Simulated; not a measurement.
## CoSi$_{2}$: 7 runs along one coordinate

System: CoSi$_{2}$ (Fm-3m, 3 atoms in the cell).
Method: Kohn-Sham DFT of a periodic cell, PBEsol, all-electron LAPW, scalar-relativistic, spin-polarised.

The 7 runs differ only in the geometry, by an even scaling of the cell at fixed fractional positions. The structure derives from an entry of the Crystallography Open Database.

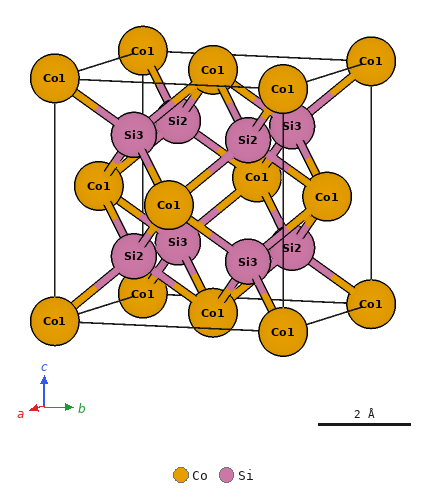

Figure 1. The structure of run 4 (ball-and-stick view of the cell 4 times as large as that of the calculation, set on its symmetry axes, seen slightly off an axis; atoms are numbered from 1 in the order of the input).

## Input of run 4
```yaml
crystal:
  lattice:
    - [0.0, 2.678, 2.678]
    - [2.678, 0.0, 2.678]
    - [2.678, 2.678, 0.0]
  atoms:
    - { symbol: Co, position: [0.0, 0.0, 0.0], spin: 2.0 }
    - { symbol: Si, position: [0.75, 0.75, 0.75] }
    - { symbol: Si, position: [0.25, 0.25, 0.25] }
kpoints:
  mp_grid: { grid: [9, 9, 9] }
scf:
  occupations: { method: fermi_dirac, width: 0.05 }
hamiltonian:
  xc: pbesol
  pseudopotentials: { kind: all_electron, lapw: { basis_error: 0.001 } }
magnetization:
  spin_polarized: true
output:
  forces: true
  stress: true
  eigenvalues: true
```

Command:
```bash
dft run input.yaml --threads 4 --pin off --max-ram 12288MiB --backend cpu --events-out ev --progress --plain --runs-dir out
```

Run 6 differs from it as follows:
```diff
-    - [0.0, 2.678, 2.678]
-    - [2.678, 0.0, 2.678]
-    - [2.678, 2.678, 0.0]
+    - [0.0, 2.7132408834, 2.7132408834]
+    - [2.7132408834, 0.0, 2.7132408834]
+    - [2.7132408834, 2.7132408834, 0.0]
```

## Results, with one run withheld

| run | volume per atom (Å³) | free energy per atom, from the lowest run given (meV) | pressure (GPa) |
| --- | --- | --- | --- |
| 1 | 12.036 | 10.98 | 7.96 |
| 2 | 12.292 | 2.02 | 3.36 |
| 3 | 12.548 | 0.00 | −0.75 |
| 4 | 12.804 | 4.19 | −4.42 |
| 5 | 13.060 | 13.94 | −7.70 |
| 6 | 13.316 | ? | ? |
| 7 | 13.572 | 47.72 | −13.22 |

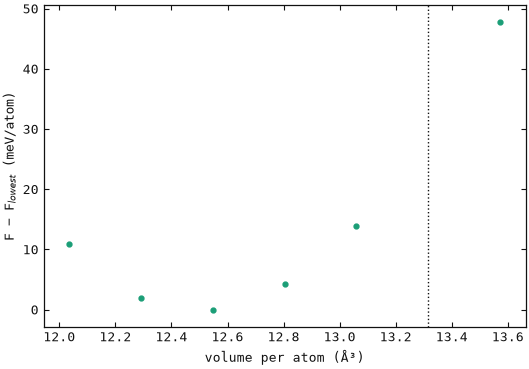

Figure 2. Free energy per atom of the runs given; the dotted line marks run 6.

Estimate the energy of run 6 from the others.

A cubic polynomial in V^(−2/3) (the Birch–Murnaghan form), fitted to the 6 runs given, misses them by at most 0.01 meV per atom. With x = V^(−2/3) − 0.18369 Å⁻², it reads F = 1.8257 − 1950.5 x + 4.8865e+05 x² + 7.2745e+05 x³ (meV per atom). At run 6 it gives 28.62 meV per atom, and the run itself gives 28.62. The slope of the fit gives a pressure −dF/dV of −10.63 GPa there, and the run prints −10.62 GPa. The fit has its minimum at 12.499 Å³ per atom, where V d²F/dV² gives 194 GPa: the bulk modulus at this level, since symmetry fixes the shape and the positions.

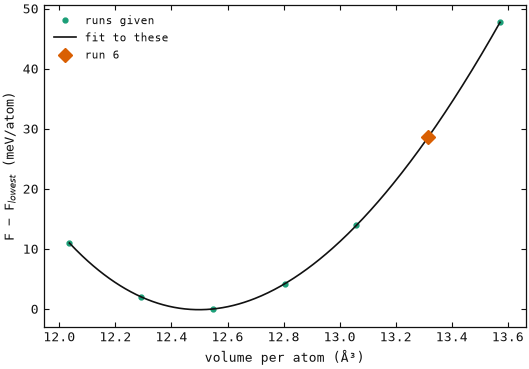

Figure 3. The fit and the withheld run.

## Output, shortened to warnings, some set-up lines, iterations and results (run 6)
```
WARN: the starting moments were not kept: the SCF closed with an absolute magnetisation of 1.4e-7 μB, where they sum to 2 μB in size (1 site). That is at most 0.1 of that sum. Measured as dr2_m measures the in/out step, that magnetisation stands 2.3e-15 eV from none, at or under the dr2_threshold of 1.0e-7 eV: it is no larger than a step whose dr2_m would equal this threshold. The system may hold …
Basis set: ecut = 289.5545654270078 eV, 459 PW (Γ), exchange–correlation at level 2
Symmetry: 48 space group operations
k-points: 35 of 729
Initial density: superposition of atomic densities (chi_scale 0.1, normalization cell)
[...]
SCF iter   1: F=—  HF=-53642.910275 eV  |F-HF|=—  |Δ(HF+E_count)|=         —  Δρ=6.64e-2 (↑3.04e-2 ↓6.64e-2)  dr2=2.24e0  dr2_m=6.83e-1  M=0.213 μB ∫|m|=0.334 μB  β_m=0.30  …
SCF iter   2: F=—  HF=-53642.593266 eV  |F-HF|=—  |Δ(HF+E_count)|=   3.17e-1  Δρ=4.66e-2 (↑2.49e-2 ↓4.66e-2)  dr2=1.03e0  dr2_m=3.73e-1  M=0.151 μB ∫|m|=0.272 μB  β_m=0.63  …
SCF iter   3: F=—  HF=-53643.545237 eV  |F-HF|=—  |Δ(HF+E_count)|=   9.52e-1  Δρ=3.26e-2 (↑2.22e-2 ↓3.26e-2)  dr2=2.04e0  dr2_m=1.24e-2  M=0.015 μB ∫|m|=0.074 μB  β_m=0.46  …
SCF iter   4: F=—  HF=-53641.996418 eV  |F-HF|=—  |Δ(HF+E_count)|=    1.55e0  Δρ=4.70e-3 (↑4.70e-3 ↓4.28e-3)  dr2=4.84e-2  dr2_m=2.09e-4  M=-0.001 μB ∫|m|=0.036 μB  β_m=0.73  …
SCF iter   5: F=—  HF=-53642.010281 eV  |F-HF|=—  |Δ(HF+E_count)|=         —  Δρ=2.58e-3 (↑2.58e-3 ↓2.48e-3)  dr2=1.90e-2  dr2_m=1.67e-5  M=0.000 μB ∫|m|=0.012 μB  β_m=0.87  …
SCF iter   6: F=—  HF=-53642.009099 eV  |F-HF|=—  |Δ(HF+E_count)|=   1.18e-3  Δρ=1.15e-3 (↑1.15e-3 ↓1.09e-3)  dr2=4.24e-3  dr2_m=7.45e-7  M=-0.000 μB ∫|m|=0.002 μB  β_m=0.93  …
SCF iter   7: F=—  HF=-53642.008382 eV  |F-HF|=—  |Δ(HF+E_count)|=   7.17e-4  Δρ=3.17e-4 (↑3.17e-4 ↓2.75e-4)  dr2=2.66e-4  dr2_m=5.57e-7  M=-0.000 μB ∫|m|=0.001 μB  β_m=0.94  …
SCF iter   8: F=—  HF=-53642.008364 eV  |F-HF|=—  |Δ(HF+E_count)|=   1.76e-5  Δρ=8.38e-5 (↑7.47e-5 ↓8.38e-5)  dr2=1.54e-5  dr2_m=2.54e-8  M=0.000 μB ∫|m|=0.000 μB  β_m=0.93  …
SCF iter   9: F=—  HF=-53642.008366 eV  |F-HF|=—  |Δ(HF+E_count)|=   1.63e-6  Δρ=3.15e-5 (↑3.15e-5 ↓2.76e-5)  dr2=2.28e-6  dr2_m=2.29e-9  M=0.000 μB ∫|m|=0.000 μB  β_m=0.97  …
SCF iter  10: F=—  HF=-53642.008365 eV  |F-HF|=—  |Δ(HF+E_count)|=   3.57e-7  Δρ=5.26e-6 (↑5.26e-6 ↓3.55e-6)  dr2=3.86e-8  dr2_m=7.24e-10  M=-0.000 μB ∫|m|=0.000 μB  β_m=0.98 …
SCF iter  11: F=—  HF=-53642.008365 eV  |F-HF|=—  |Δ(HF+E_count)|=   4.99e-9  Δρ=9.61e-7 (↑9.61e-7 ↓7.83e-7)  dr2=8.24e-10  dr2_m=2.75e-11  M=-0.000 μB ∫|m|=0.000 μB  …
SCF iter  12: F=—  HF=-53642.008365 eV  |F-HF|=—  |Δ(HF+E_count)|=  7.28e-12  Δρ=2.04e-7 (↑1.99e-7 ↓2.04e-7)  dr2=4.25e-11  dr2_m=4.97e-13  M=-0.000 μB ∫|m|=0.000 μB  …
SCF iter  13: F=-53642.008365 eV  HF=-53642.008365 eV  |F-HF|=3.64e-11  |Δ(HF+E_count)|=  9.46e-11  Δρ=8.78e-8 (↑8.22e-8 ↓8.78e-8)  dr2=1.49e-11  dr2_m=8.46e-15  M=-0.000 μB …
SCF 1 converged in 13 iterations: F = -53642.008365 eV  dr2 = 1.49e-11
WARN: the starting moments were not kept: the SCF closed with an absolute magnetisation of 1.4e-7 μB, where they sum to 2 μB in size (1 site). That is at most 0.1 of that sum. Measured as dr2_m measures the in/out step, that magnetisation stands 2.3e-15 eV from none, at or under the dr2_threshold …
SCF converged after 13 iterations
Magnetization: -0.0000 μB (20.5000 up, 20.5000 down)
Absolute magnetization: 0.0000 μB (∫|ρ↑−ρ↓|)
Spin contamination: 0.0000 ħ² per cell (⟨S²⟩ above its minimum at these occupations)
Per-site moments (μB) at R_I (Å): [(-8.734174095081926e-8, 1.2782151454027728), (-1.0270824191138672e-9, 1.0715203511943716), (-1.0270824191138672e-9, 1.0715203511943716)]
Free energy (F): -53642.008365 eV
Harris-Foulkes:  -53642.008365 eV  (|F-HF|=3.64e-11)
Internal energy: -53641.998175 eV  (E = F + TS)
E sigma→0 (E₀):  -53642.003270 eV
Entropy (-TS):   -0.010190 eV (-3.397 meV/atom)
Fermi energy:    13.478064 eV
--- Per-component energies (eV) ---
  E_band       = -1666.207919
  E_kinetic    = 54233.446504
  E_xc         = -2699.934923
  E_electrostatic = -105175.509757  (all electrons and nuclei)
  E_smearing   = -0.010190  (= −TS)
  E_closure    = 0.000000  (closes the sum)
  E_atoms      = -53619.861110  (free atoms, spherical and without spin; not in F)
[...]
```

Warnings of the run: some starting moments were not kept.

Cost: 7 timed runs behind this (PBEsol single point; inputs of 3 atoms) needed 7.1 to 9.6 s of wall time each (median 8.9 s), on 4 threads of Intel Xeon Platinum 8488C (Sapphire Rapids). The hosts were shared, so the times are rough. The program was a development build.
